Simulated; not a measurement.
# EuGa4: single-point calculation

EuGa4 (I4/mmm, 10 atoms in the cell), computed with DFT PBE+U, scalar-relativistic, plane waves, PAW, Ueff = 6 eV on Eu f, spin-polarised.

The structure derives from an entry of the Crystallography Open Database. Figures and captions count atoms from 1; the log counts them from 0 in places.

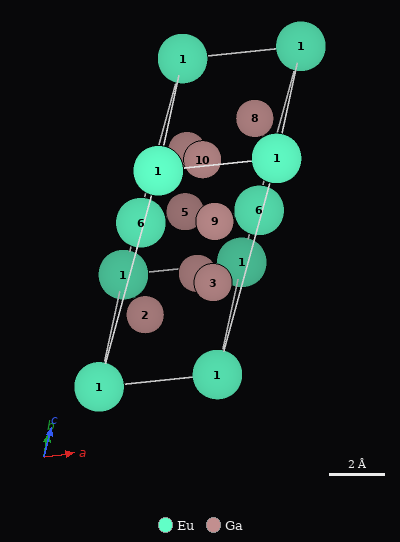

Fig. 1: The structure (spheres-only view of the reduced cell, seen at an oblique angle; atoms are numbered from 1 in the order of the input).

Key numbers:

| quantity | value |
| --- | --- |
| outcome | converged |
| space group (tolerance 0.01 Å) | I4/mmm (139) |
| electrons treated | 138 |
| free energy | −47800.9994 eV |
| Fermi energy | 10.659 eV |
| gap on the k-point mesh | none (metallic) |
| net moment of the cell | 14.11 μB |
| integrated absolute moment | 14.41 μB |
| pressure | −0.09 GPa |
| largest force (length of the vector), held atoms and coordinates included | 0.012 eV/Å |
| hardware | 4 threads of AMD EPYC (Zen 3), 189 GiB of memory available, shared host |
| wall time | 1.7 min (CPU time 6.5 min) |
| peak memory | 2.9 GiB |

Remarks:

DFT+U on an f shell has many self-consistent states, and spin–orbit coupling is left out here.

Input:
```yaml
crystal:
  lattice:
    - [2.2245866155, 2.2245866155, -5.3795496782]
    - [2.2245866155, -2.2245866155, -5.3795496782]
    - [-8.898346462, 0.0, 0.0]
  atoms:
    - { symbol: Eu, position: [0.0, 0.0, 0.0], spin: 7.0 }
    - { symbol: Ga, position: [0.25, -0.75, -0.125] }
    - { symbol: Ga, position: [-0.25, -0.25, -0.375] }
    - { symbol: Ga, position: [-0.3831532334, -0.3831532334, -0.1915766167] }
    - { symbol: Ga, position: [-0.6168467666, -0.6168467666, -0.3084233833] }
    - { symbol: Eu, position: [0.0, 0.0, 0.5], spin: 7.0 }
    - { symbol: Ga, position: [0.25, -0.75, 0.375] }
    - { symbol: Ga, position: [-0.25, -0.25, 0.125] }
    - { symbol: Ga, position: [-0.3831532334, -0.3831532334, 0.3084233833] }
    - { symbol: Ga, position: [-0.6168467666, -0.6168467666, 0.1915766167] }
basis:
  ecutwfc: 420
  ecutrho_ratio: 4
kpoints:
  mp_grid: { grid: [8, 8, 4] }
hamiltonian:
  xc: pbe
  hubbard: { sites: [{ species: Eu, l: f, u_eff: 6.0 }] }
  pseudopotentials: { kind: paw, frozen_core: stored }
scf:
  occupations: { method: gaussian, width: 0.05 }
  lower_state_search: "off"
output:
  forces: true
  stress: true
  eigenvalues: true
  populations: true
  hubbard: { sites: [{ species: Eu, l: f }] }
magnetization:
  spin_polarized: true
checkpoint:
  read: start.run
  write: ck
  compress: false
  write_wavefunctions: false
  write_every: 100000
```

Run as:
```bash
dft run input.yaml --threads 4 --pin off --max-ram 10240MiB --backend cpu --events-out ev --progress --plain --runs-dir out
```

What the program printed:
```
Eu: projections on atomic orbitals take those of the free atom [Kr 4d10] 4f7 5s2 5p6 5d0 6s2, of charge +0.00 (hamiltonian.pseudopotentials.projection_atoms); the dataset's partial waves leave at most 1.0e-3 of an orbital's norm unspanned inside its sphere
Ga: projections on atomic orbitals take those of the free atom [Ar] 3d10 4s2 4p1, of charge +0.00 (hamiltonian.pseudopotentials.projection_atoms); the dataset's partial waves leave at most 1.1e-6 of an orbital's norm unspanned inside its sphere
Engine: dft, x86_64-unknown-linux-gnu
Pseudopotentials: kind: paw
Pseudopotential: Eu, paw, valence charge 17, recommended cutoff 420 eV (normal), Eu.paw
Pseudopotential: Ga, paw, valence charge 13, recommended cutoff 420 eV (normal), Ga.paw
Functional definition: PBE
  parameter kappa = 0.804
  parameter beta = 0.06672455060314922
  exchange = pbe_x(kappa = kappa, mu = beta*pi^2/3)
  correlation = pbe_c(beta = beta)
Crystal: 10 atoms, lattice volume = 212.978 Å³
Basis set: ecut = 420 eV, 4177 PW (Γ), exchange–correlation on 90×90×120 points (8 copies of the dense FFT grid, shifted against one another)
Bands: 92, of which v1, the nominal top of the filled ones, is band 69 counted from 1 (68 counted from 0)
Symmetry: 8 space group operations
Space group: I4/mmm (ITA 139), of the structure as read, at distance tolerance 6.0e-5 Å
Magnetic group: BNS 139.531 (UNI 1191), of the structure as read, at distance tolerance 6.0e-5 Å
k-points: 78 of 256
Non-local potential: Eu, projectors of the file, l = 0: 3, l = 1: 2, l = 2: 2, l = 3: 3
Non-local potential: Ga, projectors of the file, l = 0: 2, l = 1: 2, l = 2: 3, l = 3: 1
PAW form: soft (Blöchl's): semilocal exchange-correlation on the pseudo side does not see the compensation charge
PAW one-centre angular grid: Eu, 590 points (default); XC on 64 Gauss nodes
PAW one-centre angular grid: Ga, 590 points (default); XC on 64 Gauss nodes
Initial density: read from a saved state, or passed on in memory by an earlier SCF of this step, an earlier step, the calling program or the single point that the run made first
Starting moments: Σ|m| = 14 μB on 2 of 10 sites; this step starts from the density that it was given
Initial wavefunctions: pseudopotential atomic-orbital guess
Functional: x = pbe(κ = 0.804, μ = 0.2195149727645171), c = pbe(β = 0.06672455060314922)
iter 1 solved again at ethr=5.52e-6 eV; its pass at ethr=3.10e-3 eV (dr2=7.61e-3 eV) is discarded
SCF iter   1: F=—  HF=-47801.000696 eV  |F-HF|=—  |Δ(HF+E_count)|=         —  Δρ=5.89e-4 (↑5.73e-4 ↓5.89e-4)  dr2=7.30e-3  dr2_m=1.44e-4  M=14.100 μB ∫|m|=14.433 μB  β_m=0.30  ethr=5.52e-6  ⟨swp⟩=2.8  Hψ=85142  notcnv=0
preconditioner: auto → Kerker (q_TF=auto, 2.538 Å⁻¹)  [metal: Δε(μ)=0.004 eV  Ē_g=16.016 eV  σ=0.050 eV  W_gap=0.05  n_scr=56 (ndim 8)  ℏωp=29.5 eV  f_vac=0.000  D(μ)=3.22/eV (n_scr^D=20)]
spin=Collinear: Kerker preconditioning applied to the charge; magnetization (m = ρ↑ − ρ↓) channel mixes plain (no charge-response kernel on spin).
SCF iter   2: F=—  HF=-47801.000340 eV  |F-HF|=—  |Δ(HF+E_count)|=   3.56e-4  Δρ=4.79e-4 (↑4.65e-4 ↓4.79e-4)  dr2=5.12e-3  dr2_m=8.45e-5  M=14.103 μB ∫|m|=14.431 μB  β_m=0.49  ethr=5.29e-6  ⟨swp⟩=1.0  Hψ=14352  notcnv=0
SCF iter   3: F=—  HF=-47800.999521 eV  |F-HF|=—  |Δ(HF+E_count)|=   8.20e-4  Δρ=1.65e-4 (↑1.65e-4 ↓1.36e-4)  dr2=5.90e-4  dr2_m=5.64e-6  M=14.110 μB ∫|m|=14.424 μB  β_m=0.53  ethr=3.71e-6  ⟨swp⟩=2.0  Hψ=16915  notcnv=0
SCF iter   4: F=—  HF=-47800.999416 eV  |F-HF|=—  |Δ(HF+E_count)|=   1.05e-4  Δρ=7.87e-5 (↑6.80e-5 ↓7.87e-5)  dr2=4.34e-5  dr2_m=2.67e-6  M=14.111 μB ∫|m|=14.421 μB  β_m=0.77  ethr=4.27e-7  ⟨swp⟩=2.3  Hψ=21649  notcnv=0
SCF iter   5: F=—  HF=-47800.999432 eV  |F-HF|=—  |Δ(HF+E_count)|=   1.67e-5  Δρ=2.81e-5 (↑2.81e-5 ↓2.41e-5)  dr2=9.37e-6  dr2_m=3.06e-7  M=14.110 μB ∫|m|=14.421 μB  β_m=0.79  ethr=3.14e-8  ⟨swp⟩=2.0  Hψ=21537  notcnv=0
SCF iter   6: F=—  HF=-47800.999433 eV  |F-HF|=—  |Δ(HF+E_count)|=   3.30e-7  Δρ=1.45e-5 (↑1.05e-5 ↓1.45e-5)  dr2=1.29e-6  dr2_m=4.28e-8  M=14.110 μB ∫|m|=14.421 μB  β_m=0.72  ethr=6.79e-9  ⟨swp⟩=2.0  Hψ=24930  notcnv=0
SCF iter   7: F=—  HF=-47800.999432 eV  |F-HF|=—  |Δ(HF+E_count)|=   4.17e-7  Δρ=7.43e-6 (↑7.43e-6 ↓6.66e-6)  dr2=3.45e-7  dr2_m=1.64e-8  M=14.110 μB ∫|m|=14.421 μB  β_m=0.82  ethr=9.35e-10  ⟨swp⟩=2.0  Hψ=24047  notcnv=0
SCF iter   8: F=-47800.999432 eV  HF=-47800.999432 eV  |F-HF|=9.60e-10  |Δ(HF+E_count)|=   3.48e-8  Δρ=1.86e-6 (↑1.86e-6 ↓1.65e-6)  dr2=3.31e-8  dr2_m=4.18e-10  M=14.110 μB ∫|m|=14.421 μB  ethr=7.25e-11  ⟨swp⟩=7.1  Hψ=59166  notcnv=0
SCF 1 converged in 8 iterations: F = -47800.999432 eV  dr2 = 3.31e-8
  greatest PAW one-centre occupation: 1.000 electrons in one spin orbital (limit 2), on the Eu atom at site 5 (counted from 0), in its partial waves of l = 0
```

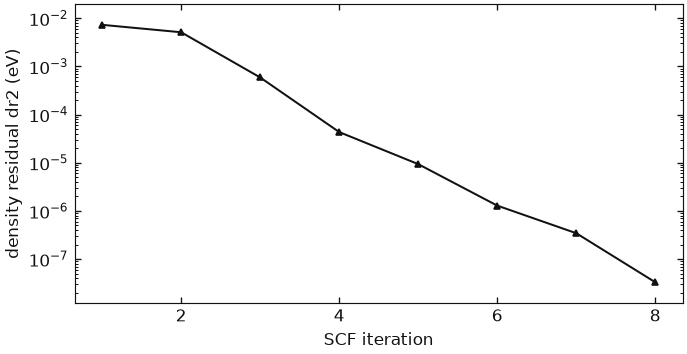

Fig. 2: Convergence of the self-consistent field: density residual dr2 against the SCF iteration. The residual falls at every step.

```
SCF converged after 8 iterations
Magnetization: 14.1100 μB (76.0550 up, 61.9450 down)
Absolute magnetization: 14.4142 μB (∫|ρ↑−ρ↓|, with the PAW one-centre terms)
Spin contamination: 0.0496 ħ² per cell (⟨S²⟩ above its minimum at these occupations)
Per-site moments (μB) at R_I (Å): [(6.9547071956530715, 1.3975191656000179), (-0.009365362811301037, 1.091462355063022), (-0.009365362811301018, 1.091462355063022), (-0.012381317080491299, 1.0371619263418717), (-0.012381317080491578, 1.0371619263418717), (6.9547071956530715, 1.3975191656000179), (-0.009365362811301207, 1.091462355063022), (-0.009365362811301035, 1.091462355063022), (-0.01238131708049131, 1.0371619263418717), (-0.01238131708049158, 1.0371619263418717)]
Free energy (F): -47800.999432 eV
Harris-Foulkes:  -47800.999432 eV  (|F-HF|=9.60e-10)
Internal energy: -47800.995331 eV  (E = F + TS)
E sigma→0 (E₀):  -47800.997382 eV
Entropy (-TS):   -0.004101 eV (-0.410 meV/atom)
Fermi energy:    10.658617 eV
--- Per-component energies (eV) ---
  E_band       = -255.834168
  E_kinetic    = 1624.676603
  E_local      = -18515.816755  (includes V_loc(G=0)·N_el)
  E_nonlocal   = 4341.679421
  E_hartree    = 8460.578752
  E_xc         = -909.199507
  E_vxc        = -871.896793  (∫ρ·V_xc dr)
  E_hubbard    = 0.249861  (on-site DFT+U / exact-exchange correction)
  E_vhub       = -41.368363  (the Hubbard potential's part of the band-sum identity)
  E_paw        = -28676.188264  (= ΣΔE_a)
  E_vpaw       = -3714.258530  (= ΣTr[D̂ρ^β])
  E_aug_tail   = -0.000877  (compensation charges beyond the density's cutoff)
  E_ewald      = -14126.974564
  E_smearing   = -0.004101  (= −TS)
  E_closure    = -0.000000  (closes the sum)
  Σ components = -47800.999432   (vs F -47800.999432, Δ=0.00e0)
--- Forces (eV/Å), atoms counted from 1 ---
  atom   1  Eu     0.00000000    -0.00000000    -0.00000000
  atom   2  Ga    -0.00000001    -0.00000000    -0.00000000
  atom   3  Ga     0.00000001     0.00000000     0.00000000
  atom   4  Ga    -0.00000001     0.00000000    -0.01160161
  atom   5  Ga     0.00000001    -0.00000000     0.01160161
  atom   6  Eu     0.00000000    -0.00000000    -0.00000000
  atom   7  Ga    -0.00000001    -0.00000000    -0.00000000
  atom   8  Ga     0.00000001     0.00000000     0.00000000
  atom   9  Ga    -0.00000001     0.00000000    -0.01160161
  atom  10  Ga     0.00000001    -0.00000000     0.01160161
  max |Σ_I F_I| component: 6.94e-17 eV/Å
--- Stress (GPa, compression-positive) ---
       -0.168614      -0.000000       0.000000
       -0.000000      -0.168614      -0.000000
        0.000000      -0.000000       0.073834
  P = ⅓ Tr σ = -0.0878 GPa (-0.878 kbar)
--- Band table (eV; the first three rows and the last of 156) ---
  k-point 0 ↑: bands = ["-30.1496", "-30.1475", "-9.0774", "-9.0740", "-9.0662", "-8.9901", "-8.9901", "-8.9836", "-4.4931", "-4.4851", "-4.4719", "-4.4694", "-4.4591", "-4.4591", "-4.4467", "-4.4120", "-4.4071", "-4.3982", "-4.3911", "-4.3770", "-4.3712", "-4.3461", "-4.3437", "-4.3189", "-4.3189", "-4.3011", "-4.2703", "-4.2082", "-4.2063", "-4.2054", "-4.1864", "-4.1580", "-4.1513", "-4.1497", "-4.1394", "-4.1351", "-4.1351", "-4.1207", "-4.1187", "-4.1161", "-4.0905", "-4.0820", "-4.0704", "-4.0704", "-4.0647", "-4.0423", "-4.0384", "-4.0147", "0.1481", "2.0986", "2.4157", "5.3361", "5.4862", "5.7221", "6.5246", "7.4344", "8.1486", "8.2095", "8.2216", "8.2216", "8.2242", "8.2242", "8.2512", "8.2855", "8.2874", "8.2918", "8.2918", "8.3060", "8.3361", "8.3417", "8.3442", "8.6708", "9.1379", "10.1988", "10.4284", "10.6030", "10.6739", "10.8681", "11.3377", "11.3377", "11.3771", "11.8918", "12.0956", "13.4340", "13.6806", "14.1075", "14.6358", "14.6980", "14.9800", "15.1723", "15.1723", "16.1107"]
  k-point 1 ↑: bands = ["-30.1493", "-30.1479", "-9.0730", "-9.0691", "-9.0630", "-9.0029", "-8.9891", "-8.9846", "-4.4962", "-4.4861", "-4.4783", "-4.4538", "-4.4527", "-4.4508", "-4.4490", "-4.4169", "-4.4119", "-4.4034", "-4.4030", "-4.3954", "-4.3657", "-4.3568", "-4.3380", "-4.3273", "-4.2923", "-4.2663", "-4.2602", "-4.2153", "-4.2126", "-4.2048", "-4.1925", "-4.1598", "-4.1597", "-4.1505", "-4.1465", "-4.1428", "-4.1312", "-4.1275", "-4.1199", "-4.1184", "-4.0891", "-4.0829", "-4.0793", "-4.0619", "-4.0556", "-4.0410", "-4.0378", "-4.0102", "0.2918", "1.3757", "3.2623", "4.9262", "5.4832", "6.0676", "6.7390", "6.7401", "8.1365", "8.1777", "8.1995", "8.2021", "8.2415", "8.2599", "8.2652", "8.2855", "8.2859", "8.2947", "8.3050", "8.3085", "8.3424", "8.3590", "8.4703", "9.0977", "9.4129", "9.4313", "9.6905", "10.3888", "10.4351", "11.0079", "11.4570", "11.6976", "12.0540", "12.2183", "12.7229", "13.9175", "14.1344", "14.2432", "14.3931", "14.4956", "14.9215", "14.9967", "15.2296", "15.2411"]
  k-point 2 ↑: bands = ["-30.1486", "-30.1486", "-9.0706", "-9.0706", "-9.0337", "-9.0337", "-8.9869", "-8.9869", "-4.4954", "-4.4954", "-4.4648", "-4.4648", "-4.4365", "-4.4365", "-4.4331", "-4.4331", "-4.4205", "-4.4205", "-4.4112", "-4.4112", "-4.3472", "-4.3472", "-4.3464", "-4.3464", "-4.2425", "-4.2425", "-4.2360", "-4.2360", "-4.2242", "-4.2242", "-4.1826", "-4.1826", "-4.1642", "-4.1642", "-4.1472", "-4.1472", "-4.1243", "-4.1243", "-4.1222", "-4.1222", "-4.0859", "-4.0859", "-4.0724", "-4.0724", "-4.0491", "-4.0491", "-4.0156", "-4.0156", "0.7122", "0.7122", "4.2227", "4.2227", "5.7005", "5.7005", "6.8402", "6.8402", "8.1526", "8.1526", "8.1824", "8.1824", "8.2627", "8.2627", "8.2779", "8.2779", "8.2924", "8.2924", "8.3084", "8.3084", "8.3538", "8.3538", "8.8140", "8.8140", "9.0270", "9.0270", "10.0738", "10.0738", "10.5116", "10.5116", "11.9238", "11.9238", "12.8005", "12.8005", "13.8660", "13.8660", "13.9214", "13.9214", "14.2069", "14.2069", "14.7472", "14.7472", "14.8972", "14.8972"]
  k-point 77 ↓: bands = ["-27.0051", "-27.0051", "-6.7574", "-6.7574", "-6.7101", "-6.7101", "-6.6414", "-6.6414", "-4.5077", "-4.5077", "-4.4492", "-4.4492", "-4.4281", "-4.4281", "-4.4188", "-4.4188", "-4.4114", "-4.4114", "-4.3987", "-4.3987", "-4.3813", "-4.3813", "-4.3525", "-4.3525", "-4.2931", "-4.2931", "-4.2659", "-4.2659", "-4.2562", "-4.2562", "-4.1919", "-4.1919", "-4.1717", "-4.1717", "-4.1358", "-4.1358", "-4.1241", "-4.1241", "-4.1024", "-4.1024", "-4.0838", "-4.0838", "-4.0560", "-4.0560", "-4.0411", "-4.0411", "-3.9996", "-3.9996", "1.2055", "1.2055", "3.1873", "3.1873", "5.3488", "5.3488", "8.5775", "8.5775", "8.8218", "8.8218", "9.4893", "9.4893", "10.6189", "10.6189", "11.7495", "11.7495", "11.9077", "11.9077", "12.3828", "12.3828", "13.2115", "13.2115", "13.3205", "13.3205", "13.9424", "13.9424", "14.2644", "14.2644", "14.5134", "14.5134", "16.4839", "16.4839", "17.0180", "17.0180", "17.3872", "17.3872", "18.0935", "18.0935", "18.6196", "18.6196", "18.9252", "18.9252", "18.9720", "18.9720"]
Occupation matrices written to [file]
--- Löwdin populations: 10 sites ---
  site symbol       q [e]    m [muB]
     0     Eu     16.5920     7.1261
     1     Ga     13.0204    -0.0110
     2     Ga     13.0204    -0.0110
     3     Ga     13.1549    -0.0245
     4     Ga     13.1549    -0.0245
     5     Eu     16.5920     7.1261
     6     Ga     13.0204    -0.0110
     7     Ga     13.0204    -0.0110
     8     Ga     13.1549    -0.0245
     9     Ga     13.1549    -0.0245
  spilling = 0.000831 (of n_electrons = 138.000000)
--- Occupation matrices: 2 shells (run DFT+U table (all-electron-ortho-atomic); ε = 2.66e-4) ---
  Eu0 f_4F: site group D4h (4/mmm); on the run's cell C2h (2/m)
  Eu0 f_4F up     Tr n = 6.9681  λ = 0.994 0.995 0.995 0.996 0.996 0.996 0.997  [xyz 1.00 B1u(1.00)/Au(1.00) | 2× y(3x2-y2) 0.31 Eu(1.00)/Au(0.50) | 3× z(x2-y2) 0.33 Eu(0.67)/Bu(0.67) | z3 1.00 A2u(1.00)/Bu(1.00)]
  Eu0 f_4F dn     Tr n = 0.0099  λ = 0.001 0.001 0.001 0.002 0.002 0.002 0.002  [2× xz2 0.25 Eu(1.00)/Au(0.50) | z3 1.00 A2u(1.00)/Bu(1.00) | 4× z(x2-y2) 0.25 Eu(0.50)/Au(0.50)]
  Eu5 f_4F: site group D4h (4/mmm); on the run's cell C2h (2/m)
  Eu5 f_4F up     Tr n = 6.9681  λ = 0.994 0.995 0.995 0.996 0.996 0.996 0.997  [xyz 1.00 B1u(1.00)/Au(1.00) | 2× y(3x2-y2) 0.31 Eu(1.00)/Au(0.50) | 3× z(x2-y2) 0.33 Eu(0.67)/Bu(0.67) | z3 1.00 A2u(1.00)/Bu(1.00)]
  Eu5 f_4F dn     Tr n = 0.0099  λ = 0.001 0.001 0.001 0.002 0.002 0.002 0.002  [2× xz2 0.25 Eu(1.00)/Au(0.50) | z3 1.00 A2u(1.00)/Bu(1.00) | 4× z(x2-y2) 0.25 Eu(0.50)/Au(0.50)]
  Tr n, λ and their labels are of the run-group-symmetrised matrices; stabiliser: 8 of 16 elements of G0×{1,Θ} (closed), max defect 4.6e-15 at τ = 5.6e-5
```

File populations.tsv:
```
# site	symbol	l	j	q_up	q_dn
# orbitals = lowdin
# n_electrons = 138.000000
# spilling = 0.000831
# projection_atom_Eu: [Kr 4d10] 4f7 5s2 5p6 5d0 6s2
# projection_atom_Ga: [Ar] 3d10 4s2 4p1
0	Eu	0_5S	-	0.962010	0.966995
0	Eu	0_6S	-	0.133794	0.113864
0	Eu	1_5P	-	2.983774	2.974344
0	Eu	2_5D	-	0.806986	0.664866
0	Eu	3_4F	-	6.972513	0.012874
1	Ga	0_4S	-	0.556946	0.563934
1	Ga	1_4P	-	0.955667	0.959762
1	Ga	2_3D	-	4.992110	4.991995
2	Ga	0_4S	-	0.556946	0.563934
2	Ga	1_4P	-	0.955667	0.959762
2	Ga	2_3D	-	4.992110	4.991995
3	Ga	0_4S	-	0.520730	0.526456
3	Ga	1_4P	-	1.054620	1.073733
3	Ga	2_3D	-	4.989837	4.989535
4	Ga	0_4S	-	0.520730	0.526456
4	Ga	1_4P	-	1.054620	1.073733
4	Ga	2_3D	-	4.989837	4.989535
5	Eu	0_5S	-	0.962010	0.966995
5	Eu	0_6S	-	0.133794	0.113864
5	Eu	1_5P	-	2.983774	2.974344
5	Eu	2_5D	-	0.806986	0.664866
5	Eu	3_4F	-	6.972513	0.012874
6	Ga	0_4S	-	0.556946	0.563934
6	Ga	1_4P	-	0.955667	0.959762
6	Ga	2_3D	-	4.992110	4.991995
7	Ga	0_4S	-	0.556946	0.563934
7	Ga	1_4P	-	0.955667	0.959762
7	Ga	2_3D	-	4.992110	4.991995
8	Ga	0_4S	-	0.520730	0.526456
8	Ga	1_4P	-	1.054620	1.073733
8	Ga	2_3D	-	4.989837	4.989535
9	Ga	0_4S	-	0.520730	0.526456
9	Ga	1_4P	-	1.054620	1.073733
9	Ga	2_3D	-	4.989837	4.989535
```

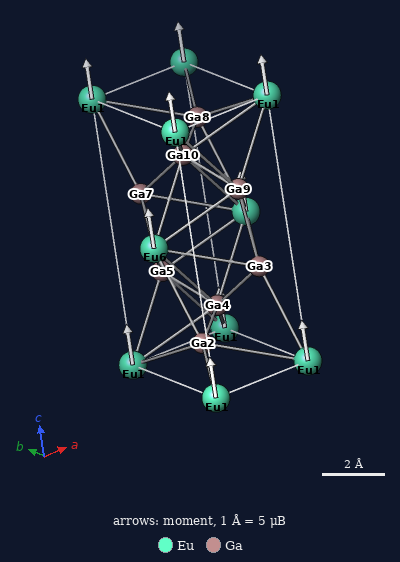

Fig. 3: Magnetic moments of the sites as white arrows (ball-and-stick view of the reduced cell, seen slightly off an axis; atoms are numbered from 1 in the order of the input); small moments hardly show. The run is collinear, so the axis drawn is arbitrary. Site moments: Eu1, Eu6 (6.95 μB). They are counted near the atoms and needn't add up to the moment of the cell.

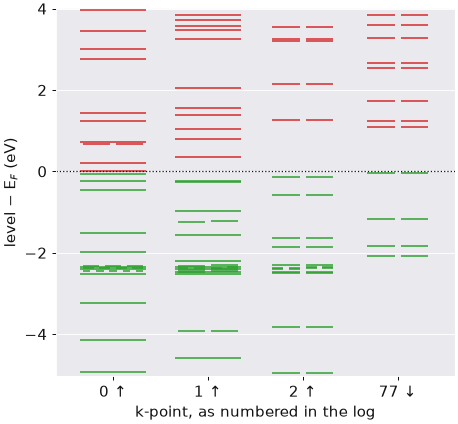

Fig. 4: Kohn–Sham levels near the Fermi level (dotted) at the few k-points that the log prints; levels within 0.02 eV of each other stand side by side. The system is metallic on the full mesh.
